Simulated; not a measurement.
C3H6O: molecular dynamics (part 1 of 2)

The run: molecular dynamics of C3H6O, SMILES C=CCO. Method and program: RKS r2SCAN-d3bj/6-31G*.

The geometry comes from this level: PBE0-D4/def2-TZVP. Figures and captions count atoms from 1; the log counts them from 0 in places.

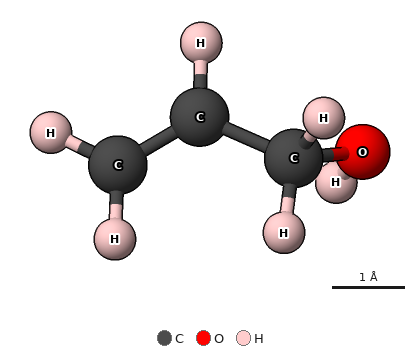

*The starting structure (ball-and-stick view, seen at a tilt).*

### Input file
```yaml
crystal:
  periodic: [false, false, false]
  atoms:
    - {symbol: C, position_ang: [-1.085998, 0.941278, 0.567288]}
    - {symbol: C, position_ang: [0.150287, 0.490814, 0.406151]}
    - {symbol: C, position_ang: [0.484302, -0.874874, -0.093511]}
    - {symbol: O, position_ang: [1.295920, -0.834638, -1.252323]}
    - {symbol: H, position_ang: [-1.946192, 0.314639, 0.349827]}
    - {symbol: H, position_ang: [-1.287309, 1.943007, 0.929109]}
    - {symbol: H, position_ang: [1.000236, 1.135081, 0.621348]}
    - {symbol: H, position_ang: [-0.438466, -1.445141, -0.267742]}
    - {symbol: H, position_ang: [1.071276, -1.418873, 0.652361]}
    - {symbol: H, position_ang: [0.839044, -0.302592, -1.909609]}
basis:
  gaussian: {orbitals: "6-31G*"}
hamiltonian: {xc: {name: r2SCAN}, dispersion: d3bj}
md: {timestep: 0.5 fs, n_steps: 30, ensemble: nvt_langevin, temperature: 1000, initial_velocities: maxwell_boltzmann, friction: 0.01, seed: 443}
```

Launched with:
```bash
dft run in.yaml --threads 4 --pin off --events-out ev --progress --plain --max-ram 10444MiB
```

### Output
```
Warning: the engine holds no damping parameters fitted to this dispersion correction and functional, so the run takes those fitted to r2scan beside the three-body term, which d3bj leaves out (hamiltonian.dispersion, under Limitations)
Functional definition: r2SCAN
  name "r2SCAN"
  cite "Furness, Kaplan, Ning, Perdew & Sun, J. Phys. Chem. Lett. 11, 8208 (2020) doi:10.1021/acs.jpclett.0c02405"
  cite "Furness, Kaplan, Ning, Perdew & Sun, J. Phys. Chem. Lett. 11, 9248 (2020) doi:10.1021/acs.jpclett.0c03077"
  parent r2scan
  parameter k0 = 0.174
  parameter k1 = 0.065
  parameter a1 = 4.9479
  exchange = r2scan_x(k0 = k0, k1 = k1, a1 = a1)
  correlation = r2scan_c
900 factors; their error is unknown
mean field evaluation 1: about -5245.2991 eV, gradient 5.3e1 eV
mean field evaluation 2: about -5242.2730 eV, gradient 6.7e1 eV
mean field evaluation 4: about -5251.4975 eV, gradient 2.7e0 eV
mean field evaluation 8: about -5251.4507 eV, gradient 3.7e-1 eV
mean field evaluation 16: about -5251.4509 eV, gradient 8.8e-6 eV
mean field -5251.45091900 eV, -192.9872617121 hartree, gradient 9.5e-6 eV, S^2 0.000000; 0 other end points of the search recorded, 0 dependent functions left out
the calculation of the forces begins
reference -5251.45092515 eV, -192.9872619381 hartree; 16, 16 occupied and 56, 56 virtual orbitals, 900 factors
md step     0: t =     0.00 fs  T =   900.0 K  F+E_penalty+E_count = -5251.49439853 eV  E_kin = 1.163340 eV  (28 SCF iters)
these checks for a lower state are left out or cut short: starts, cluster_reference, orbital_swaps, neighbouring_geometries, increment
900 factors; their error is unknown
mean field -5251.43205429 eV, -192.9865684466 hartree, gradient 8.5e-6 eV, S^2 0.000000; 0 other end points of the search recorded, 0 dependent functions left out
the calculation of the forces begins
reference -5251.43206044 eV, -192.9865686727 hartree; 16, 16 occupied and 56, 56 virtual orbitals, 900 factors
md step     1: t =     0.50 fs  T =   908.5 K  F+E_penalty+E_count = -5251.47552785 eV  E_kin = 1.174372 eV  (30 SCF iters)
[... from here on the SCF iterations and repeated set-up lines of each step are left out, up to the last step ...]
md step     2: t =     1.00 fs  T =   826.6 K  F+E_penalty+E_count = -5251.40074737 eV  E_kin = 1.068490 eV  (31 SCF iters)
md step     3: t =     1.50 fs  T =   719.3 K  F+E_penalty+E_count = -5251.29125555 eV  E_kin = 0.929715 eV  (30 SCF iters)
md step     4: t =     2.00 fs  T =   620.1 K  F+E_penalty+E_count = -5251.17676135 eV  E_kin = 0.801579 eV  (31 SCF iters)
md step     5: t =     2.50 fs  T =   567.7 K  F+E_penalty+E_count = -5251.07814206 eV  E_kin = 0.733774 eV  (31 SCF iters)
md step     6: t =     3.00 fs  T =   544.8 K  F+E_penalty+E_count = -5251.00487436 eV  E_kin = 0.704216 eV  (32 SCF iters)
md step     7: t =     3.50 fs  T =   460.7 K  F+E_penalty+E_count = -5250.95480855 eV  E_kin = 0.595437 eV  (32 SCF iters)
md step     8: t =     4.00 fs  T =   467.1 K  F+E_penalty+E_count = -5250.91844592 eV  E_kin = 0.603826 eV  (32 SCF iters)
md step     9: t =     4.50 fs  T =   437.1 K  F+E_penalty+E_count = -5250.89336762 eV  E_kin = 0.564999 eV  (32 SCF iters)
md step    10: t =     5.00 fs  T =   410.7 K  F+E_penalty+E_count = -5250.87109486 eV  E_kin = 0.530862 eV  (32 SCF iters)
md step    11: t =     5.50 fs  T =   384.7 K  F+E_penalty+E_count = -5250.84393924 eV  E_kin = 0.497277 eV  (32 SCF iters)
md step    12: t =     6.00 fs  T =   389.9 K  F+E_penalty+E_count = -5250.80541637 eV  E_kin = 0.504037 eV  (31 SCF iters)
md step    13: t =     6.50 fs  T =   346.0 K  F+E_penalty+E_count = -5250.75396019 eV  E_kin = 0.447303 eV  (31 SCF iters)
md step    14: t =     7.00 fs  T =   281.7 K  F+E_penalty+E_count = -5250.70540382 eV  E_kin = 0.364181 eV  (32 SCF iters)
md step    15: t =     7.50 fs  T =   267.8 K  F+E_penalty+E_count = -5250.67410745 eV  E_kin = 0.346140 eV  (32 SCF iters)
md step    16: t =     8.00 fs  T =   253.7 K  F+E_penalty+E_count = -5250.67504164 eV  E_kin = 0.327955 eV  (32 SCF iters)
md step    17: t =     8.50 fs  T =   281.4 K  F+E_penalty+E_count = -5250.71134910 eV  E_kin = 0.363773 eV  (46 SCF iters)
md step    18: t =     9.00 fs  T =   341.4 K  F+E_penalty+E_count = -5250.77550469 eV  E_kin = 0.441302 eV  (32 SCF iters)
md step    19: t =     9.50 fs  T =   407.1 K  F+E_penalty+E_count = -5250.85247651 eV  E_kin = 0.526259 eV  (32 SCF iters)
md step    20: t =    10.00 fs  T =   492.3 K  F+E_penalty+E_count = -5250.93286833 eV  E_kin = 0.636310 eV  (32 SCF iters)
md step    21: t =    10.50 fs  T =   581.5 K  F+E_penalty+E_count = -5251.00550472 eV  E_kin = 0.751587 eV  (32 SCF iters)
md step    22: t =    11.00 fs  T =   625.9 K  F+E_penalty+E_count = -5251.06024782 eV  E_kin = 0.809050 eV  (32 SCF iters)
md step    23: t =    11.50 fs  T =   659.6 K  F+E_penalty+E_count = -5251.08866600 eV  E_kin = 0.852572 eV  (31 SCF iters)
md step    24: t =    12.00 fs  T =   688.6 K  F+E_penalty+E_count = -5251.08349271 eV  E_kin = 0.890121 eV  (31 SCF iters)
md step    25: t =    12.50 fs  T =   647.9 K  F+E_penalty+E_count = -5251.04968889 eV  E_kin = 0.837443 eV  (31 SCF iters)
md step    26: t =    13.00 fs  T =   579.5 K  F+E_penalty+E_count = -5251.00603018 eV  E_kin = 0.749077 eV  (32 SCF iters)
md step    27: t =    13.50 fs  T =   562.7 K  F+E_penalty+E_count = -5250.97052573 eV  E_kin = 0.727398 eV  (32 SCF iters)
md step    28: t =    14.00 fs  T =   565.6 K  F+E_penalty+E_count = -5250.94301492 eV  E_kin = 0.731153 eV  (32 SCF iters)
md step    29: t =    14.50 fs  T =   535.2 K  F+E_penalty+E_count = -5250.92160239 eV  E_kin = 0.691858 eV  (32 SCF iters)
these checks for a lower state are left out or cut short: starts, cluster_reference, orbital_swaps, neighbouring_geometries, increment
900 factors; their error is unknown
mean field -5250.86315606 eV, -192.9656618222 hartree, gradient 1.1e-5 eV, S^2 0.000000; 0 other end points of the search recorded, 0 dependent functions left out
the calculation of the forces begins
reference -5250.86316239 eV, -192.9656620548 hartree; 16, 16 occupied and 56, 56 virtual orbitals, 900 factors
900 factors; their error is unknown
mean field evaluation 256: about -5250.8632 eV, gradient 1.1e-5 eV
mean field -5250.86315606 eV, -192.9656618222 hartree, gradient 1.2e-5 eV, S^2 0.000000; 1 other end points of the search recorded, 0 dependent functions left out
the calculation of the forces begins
reference -5250.86316239 eV, -192.9656620548 hartree; 16, 16 occupied and 56, 56 virtual orbitals, 900 factors
md step    30: t =    15.00 fs  T =   514.1 K  F+E_penalty+E_count = -5250.90629870 eV  E_kin = 0.664494 eV  (48 SCF iters)
```

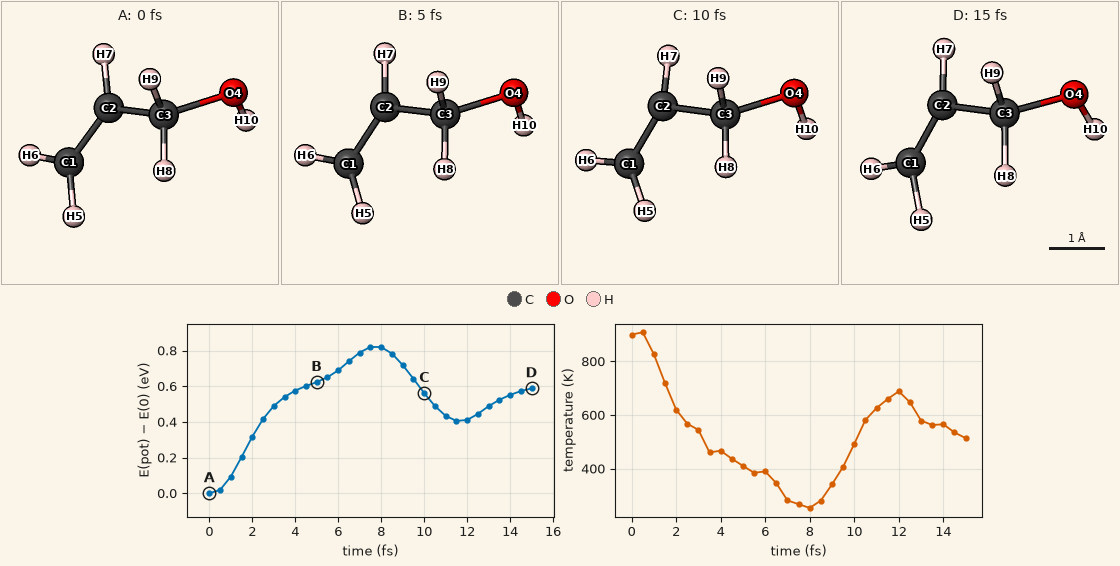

*Frames of the molecular dynamics (ball-and-stick, seen at a tilt) above the curves, on which the letters mark them.*

The trajectory kept here has 31 frames over 15 fs. The temperature starts at 900 K, ranges from 254 to 909 K and averages 500 K over the second half. The potential energy ends 0.588 eV above its first value. After an unweighted best fit of the last frame on the first, the root-mean-square displacement is 0.14 Å.

```
Total energy: -5250.90630503 eV, -192.9672475178 hartree
Atom 0 at    -1.114286     0.952295     0.465195 Å, force    -2.380576     0.332548    -0.302862 eV/Å
Atom 1 at     0.123946     0.475455     0.547734 Å, force     1.536898    -0.302916    -1.766188 eV/Å
Atom 2 at     0.522964    -0.893843    -0.128252 Å, force    -2.583681     1.054052    -0.550059 eV/Å
Atom 3 at     1.351636    -0.748903    -1.266099 Å, force     0.726890     0.081715    -0.043388 eV/Å
Atom 4 at    -1.966555     0.336713     0.031103 Å, force     1.231122     0.218208     0.522904 eV/Å
Atom 5 at    -1.562499     1.941317     0.756809 Å, force     1.195808    -0.676036     0.047827 eV/Å
Atom 6 at     1.048674     1.085262     0.759991 Å, force    -1.149345    -0.387026     0.324066 eV/Å
Atom 7 at    -0.496818    -1.414057    -0.466555 Å, force     2.005453     0.462124     1.226177 eV/Å
Atom 8 at     1.144718    -1.396053     0.612144 Å, force    -0.235149    -0.797671    -0.144659 eV/Å
Atom 9 at     0.893683    -0.390798    -2.049021 Å, force    -0.347420     0.015002     0.686181 eV/Å
Dipole moment:    -0.259643     0.114532    -0.093380 e Å
```

### Trajectory as extended XYZ (Å, eV, eV/Å), 31 frames, from step=0 to step=30
```
10
Properties=species:S:1:pos:R:3:forces:R:3 step=0 time_fs=0.0 energy=-5251.49440 temperature=900.0
C    -1.0860    0.9413    0.5673   -0.4193   0.1755   0.0530
C     0.1503    0.4908    0.4062    0.3869  -0.0677  -0.0133
C     0.4843   -0.8749   -0.0935   -0.1252  -0.0218   0.0643
O     1.2959   -0.8346   -1.2523    0.5840  -0.2765   0.0239
H    -1.9462    0.3146    0.3498   -0.1337  -0.0768  -0.0189
H    -1.2873    1.9430    0.9291   -0.0583   0.1419   0.0465
H     1.0002    1.1351    0.6213    0.1424   0.0757   0.0144
H    -0.4385   -1.4451   -0.2677   -0.1779  -0.1098   0.0021
H     1.0713   -1.4189    0.6524    0.0960  -0.0928   0.0519
H     0.8390   -0.3026   -1.9096   -0.2950   0.2525  -0.2238
10
Properties=species:S:1:pos:R:3:forces:R:3 step=1 time_fs=0.5 energy=-5251.47553 temperature=908.5
C    -1.0911    0.9478    0.5633   -0.3615  -0.7067  -0.1306
C     0.1481    0.4864    0.4145    0.7522   0.6144   0.0219
C     0.4894   -0.8734   -0.0972   -0.7161  -0.2018  -0.0496
O     1.2975   -0.8342   -1.2518    0.3993   0.0136  -0.3508
H    -1.9405    0.2851    0.3369    0.1338   0.3497   0.1176
H    -1.2906    1.9370    0.9383   -0.1725   0.3558   0.0787
H     1.0111    1.1569    0.6193   -0.4121  -0.4359  -0.0756
H    -0.4355   -1.4669   -0.2620    0.0396   0.1924  -0.0222
H     1.0617   -1.4280    0.6328    0.4151  -0.2263   0.4160
H     0.8284   -0.3026   -1.9118   -0.0778   0.0448  -0.0055
10
Properties=species:S:1:pos:R:3:forces:R:3 step=2 time_fs=1.0 energy=-5251.40075 temperature=826.6
C    -1.0964    0.9542    0.5594   -0.2381  -1.5560  -0.3154
C     0.1464    0.4826    0.4225    0.9689   1.2125   0.0292
C     0.4941   -0.8716   -0.1010   -1.3179  -0.3971  -0.1641
O     1.2990   -0.8336   -1.2511    0.1743   0.3325  -0.7749
H    -1.9344    0.2566    0.3235    0.3511   0.7577   0.2471
H    -1.2939    1.9318    0.9467   -0.2823   0.5563   0.1192
H     1.0201    1.1782    0.6185   -0.8427  -0.8683  -0.1313
H    -0.4358   -1.4890   -0.2565    0.2951   0.5241  -0.0436
H     1.0530   -1.4377    0.6126    0.7163  -0.3683   0.7775
H     0.8176   -0.3010   -1.9151    0.1754  -0.1933   0.2562
10
Properties=species:S:1:pos:R:3:forces:R:3 step=3 time_fs=1.5 energy=-5251.29126 temperature=719.3
C    -1.1015    0.9606    0.5553   -0.0705  -2.3065  -0.4771
C     0.1451    0.4796    0.4306    1.0599   1.6853   0.0023
C     0.4983   -0.8694   -0.1049   -1.7973  -0.6133  -0.1892
O     1.3007   -0.8329   -1.2505   -0.0439   0.6253  -1.1611
H    -1.9274    0.2304    0.3105    0.5077   1.1227   0.3596
H    -1.2986    1.9288    0.9528   -0.3718   0.7091   0.1553
H     1.0273    1.1956    0.6185   -1.1412  -1.1866  -0.1537
H    -0.4372   -1.5088   -0.2515    0.5121   0.8228  -0.0738
H     1.0465   -1.4494    0.5937    0.9335  -0.4560   1.0539
H     0.8080   -0.2986   -1.9181    0.4115  -0.4026   0.4838
10
Properties=species:S:1:pos:R:3:forces:R:3 step=4 time_fs=2.0 energy=-5251.17676 temperature=620.1
C    -1.1065    0.9665    0.5511    0.1124  -2.8785  -0.5771
C     0.1440    0.4773    0.4386    1.0639   2.0249  -0.0702
C     0.5018   -0.8673   -0.1091   -2.0950  -0.8874  -0.0610
O     1.3029   -0.8323   -1.2504   -0.2314   0.8544  -1.4464
H    -1.9192    0.2065    0.2984    0.5982   1.4303   0.4516
H    -1.3055    1.9283    0.9583   -0.4264   0.7545   0.1563
H     1.0324    1.2077    0.6174   -1.3239  -1.3899  -0.1426
H    -0.4384   -1.5268   -0.2467    0.6808   1.0760  -0.1152
H     1.0430   -1.4626    0.5786    1.0235  -0.4374   1.1789
H     0.7996   -0.2972   -1.9195    0.5979  -0.5469   0.6256
10
Properties=species:S:1:pos:R:3:forces:R:3 step=5 time_fs=2.5 energy=-5251.07814 temperature=567.7
C    -1.1110    0.9716    0.5465    0.2893  -3.2397  -0.5984
C     0.1425    0.4752    0.4464    1.0618   2.2618  -0.1783
C     0.5049   -0.8651   -0.1133   -2.1837  -1.2447   0.2049
O     1.3054   -0.8316   -1.2508   -0.3598   1.0043  -1.6072
H    -1.9080    0.1861    0.2870    0.5944   1.6553   0.5179
H    -1.3123    1.9295    0.9644   -0.4544   0.6981   0.1150
H     1.0338    1.2164    0.6141   -1.4149  -1.5142  -0.1035
H    -0.4369   -1.5425   -0.2431    0.7750   1.2709  -0.1594
H     1.0437   -1.4783    0.5664    0.9798  -0.2883   1.1555
H     0.7923   -0.2986   -1.9187    0.7126  -0.6035   0.6536
10
Properties=species:S:1:pos:R:3:forces:R:3 step=6 time_fs=3.0 energy=-5251.00487 temperature=544.8
C    -1.1152    0.9762    0.5416    0.4613  -3.4213  -0.5591
C     0.1407    0.4735    0.4542    1.0470   2.4016  -0.3133
C     0.5077   -0.8628   -0.1171   -2.0743  -1.6404   0.5763
O     1.3083   -0.8306   -1.2514   -0.4491   1.1079  -1.6925
H    -1.8947    0.1710    0.2756    0.5096   1.7921   0.5604
H    -1.3190    1.9326    0.9697   -0.4596   0.5722   0.0423
H     1.0310    1.2220    0.6096   -1.4198  -1.5683  -0.0416
H    -0.4297   -1.5554   -0.2406    0.7599   1.3929  -0.2091
H     1.0479   -1.4961    0.5565    0.8411  -0.0315   1.0293
H     0.7852   -0.3017   -1.9161    0.7840  -0.6052   0.6074
10
Properties=species:S:1:pos:R:3:forces:R:3 step=7 time_fs=3.5 energy=-5250.95481 temperature=460.7
C    -1.1191    0.9805    0.5373    0.6415  -3.4541  -0.4783
C     0.1389    0.4724    0.4619    0.9870   2.4523  -0.4661
C     0.5096   -0.8610   -0.1206   -1.8435  -2.0107   0.9861
O     1.3113   -0.8290   -1.2520   -0.4981   1.1533  -1.6894
H    -1.8802    0.1607    0.2637    0.3715   1.8616   0.5906
H    -1.3254    1.9378    0.9748   -0.4457   0.3803  -0.0603
H     1.0251    1.2241    0.6041   -1.3499  -1.5549   0.0379
H    -0.4198   -1.5651   -0.2389    0.6839   1.4541  -0.2588
H     1.0547   -1.5135    0.5493    0.6494   0.2709   0.8505
H     0.7791   -0.3057   -1.9111    0.8039  -0.5527   0.4876
10
Properties=species:S:1:pos:R:3:forces:R:3 step=8 time_fs=4.0 energy=-5250.91845 temperature=467.1
C    -1.1227    0.9839    0.5335    0.8524  -3.3655  -0.3560
C     0.1373    0.4715    0.4696    0.8973   2.4345  -0.6256
C     0.5112   -0.8597   -0.1241   -1.5593  -2.3519   1.4118
O     1.3140   -0.8270   -1.2530   -0.4739   1.1265  -1.5900
H    -1.8634    0.1535    0.2534    0.1716   1.8601   0.5960
H    -1.3315    1.9440    0.9799   -0.4212   0.1522  -0.1791
H     1.0175    1.2228    0.5994   -1.2269  -1.4860   0.1224
H    -0.4089   -1.5720   -0.2382    0.5789   1.4730  -0.3053
H     1.0633   -1.5306    0.5441    0.4310   0.5898   0.6470
H     0.7749   -0.3100   -1.9039    0.7501  -0.4329   0.2788
10
Properties=species:S:1:pos:R:3:forces:R:3 step=9 time_fs=4.5 energy=-5250.89337 temperature=437.1
C    -1.1260    0.9866    0.5296    1.0716  -3.1518  -0.1829
C     0.1357    0.4707    0.4772    0.7619   2.3487  -0.8002
C     0.5119   -0.8582   -0.1279   -1.2183  -2.6539   1.8560
O     1.3165   -0.8247   -1.2542   -0.3764   1.0279  -1.3987
H    -1.8457    0.1500    0.2455   -0.0812   1.7784   0.5669
H    -1.3388    1.9508    0.9839   -0.3774  -0.1054  -0.3106
H     1.0077    1.2175    0.5948   -1.0320  -1.3437   0.2157
H    -0.3973   -1.5749   -0.2378    0.4356   1.4364  -0.3575
H     1.0728   -1.5466    0.5410    0.1961   0.9096   0.4272
H     0.7724   -0.3157   -1.8955    0.6201  -0.2462  -0.0159
10
Properties=species:S:1:pos:R:3:forces:R:3 step=10 time_fs=5.0 energy=-5250.87110 temperature=410.7
C    -1.1286    0.9886    0.5256    1.2601  -2.8657   0.0138
C     0.1344    0.4701    0.4841    0.5658   2.1680  -0.9845
C     0.5120   -0.8575   -0.1317   -0.8564  -2.8232   2.2571
O     1.3190   -0.8222   -1.2557   -0.2096   0.8520  -1.1145
H    -1.8286    0.1484    0.2385   -0.3456   1.6572   0.5222
H    -1.3466    1.9581    0.9871   -0.3217  -0.3768  -0.4493
H     0.9953    1.2086    0.5898   -0.7440  -1.1157   0.3190
H    -0.3862   -1.5727   -0.2381    0.2547   1.3284  -0.4138
H     1.0827   -1.5597    0.5383   -0.0154   1.1672   0.2492
H     0.7706   -0.3240   -1.8860    0.4122   0.0086  -0.3993
```

Cost: the run behind this (10 atoms in its input) needed 31 s of wall time on 4 threads of Arm Neoverse V1. The host was shared with other jobs. The program was a development build.
